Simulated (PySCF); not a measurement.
# BH: bond curves at several levels of theory

Aim: find the lowest electronic state of BH, scan its bond at several levels of theory, and get bond length, wavenumber and dissociation energy from each curve.

Method: B pcseg-1, H pcseg-1, no relativity; program: PySCF 2.14.0.

## 1. Input

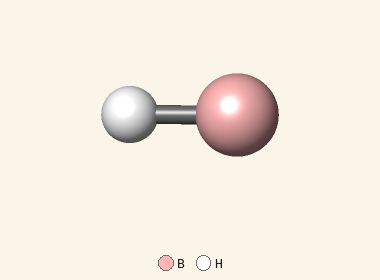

The two atoms at the starting distance (boron pink, hydrogen white).

The job is set up so:

```yaml
atoms: B, H
charge: 0
basis: B pcseg-1, H pcseg-1
Hamiltonian: no relativity
basis_functions: 19
electrons_treated: 6
masses_in_u: 11.0093, 1.0078
levels: PBE0, PBE, r²SCAN, B97-3, r²SCAN0, BHandHLYP, HF, MP2, SCS-MP2, CCSD, CCSD(T)
grid: 80 radial by 434 angular points
occupations: held fixed by the projection of orbital angular momentum
dissociation_limit: B + H, each in its ground configuration
starting_distance_in_angstrom: 1.135
values_of_2S_to_try: 0, 2
```

The runs that follow: The PBE0 curve of the state that the search chose; Other states along the same grid; PBE; r²SCAN (meta-GGA); B97-3 (global hybrid GGA); r²SCAN0; BHandHLYP (global hybrid GGA); RHF (mean field); Correlated methods on the Hartree–Fock reference.

What does the calculation give? Wanted: for each run, Re; ωe; De; μ.

**Answer**, as computed:

Lowest PBE0 solution found, without spin–orbit coupling: ¹Σ⁺ (singlet), closed shell. State 2 has its PBE0 minimum 0.91 eV higher. State 3 has its PBE0 minimum 1.59 eV higher, as a spin-mixed determinant (⟨S²⟩ = 1.01), so this is no gap between pure states. The other levels ran on the lowest alone.

```
      level  Re (Å)  ωe (cm⁻¹)  De (eV)  μ (D)
        RHF   1.221       2567     2.69   1.70
    RHF-MP2   1.228       2510     3.32    n/a
RHF-SCS-MP2   1.229       2501     3.41    n/a
   RHF-CCSD   1.236       2430     3.46    n/a
RHF-CCSD(T)   1.237       2424     3.47    n/a
        PBE   1.263       2262     3.48   1.36
     r²SCAN   1.249       2337     3.43   1.46
       PBE0   1.247       2370     3.47   1.47
    r²SCAN0   1.239       2408     3.42   1.51
      B97-3   1.241       2396     3.57   1.50
  BHandHLYP   1.229       2478     3.53   1.56
   measured  1.2324     2366.9      n/a    n/a
```

De is counted to B + H in their ground configurations. A positive dipole means B(−)H(+).

Measured values: Huber and Herzberg, Constants of Diatomic Molecules, 1979.

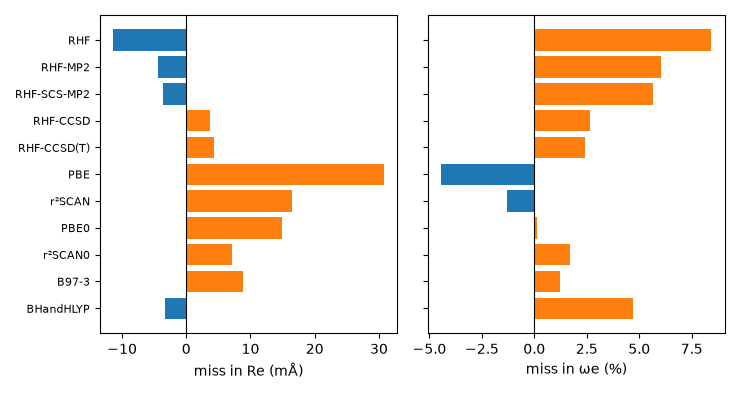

Differences in bond length and wavenumber from the measured constants.

What this shows: Judged by the measured constants: best bond length BHandHLYP (-3 mÅ), worst PBE (+31 mÅ); best wavenumber PBE0 (+0.1 %), worst RHF (+8.4 %). Hartree–Fock falls on the short and stiff side, its usual fault. PBE has the long and soft bond that GGAs tend to give. In a basis this small the correlated methods are far from their limit, so the ranking is that of method and basis together. Of the levels with a De here, RHF gives the least (2.69 eV) and B97-3 the most (3.57 eV).

Correlated steps freeze 1 core orbital.

**Sources of the measured values.**

Huber and Herzberg, Constants of Diatomic Molecules, 1979 reports, for the gas: bond length Re 1.2324 Å; harmonic wavenumber ωe 2366.9 cm⁻¹.
